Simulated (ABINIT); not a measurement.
# Band structure of LiCl

LiCl (space group Fm3̄m, No. 225); a = 5.143 Å. The bands below were computed with PBE in ABINIT (a plane-wave cutoff of 898 eV). Dots are the computed points. Zero is the top of the valence band.

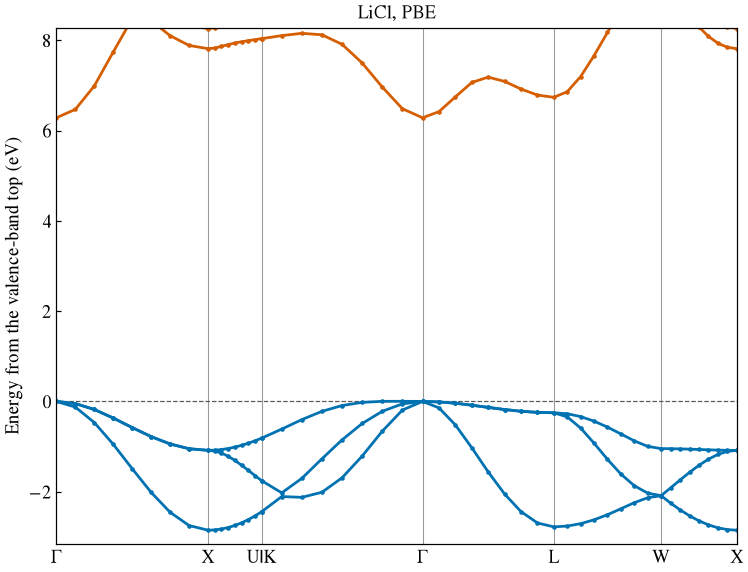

Along this path the valence-band top lies between Γ and K (about 13 % of the way from Γ) and the conduction-band bottom at Γ. The gap is 6.28 eV, only 2 meV less than the smallest vertical one. The top valence bands (3 of them) reach down to −2.9 eV. Gaps from PBE tend to fall short of measured ones, often by a third or more.

Measured cost of this study's runs, whether or not they are used above (ABINIT, PBE, LiCl, 2 atoms, cutoff 33 Ha), all on 4 MPI ranks of Arm Neoverse V1, shared host:

| run | k-mesh | wall time |
| --- | --- | --- |
| SCF | 8×8×8 | 6.3 s |
| bands | – | 5.8 s |

Each time is that of one step. Some steps read the files of earlier runs, which need not all be listed here.
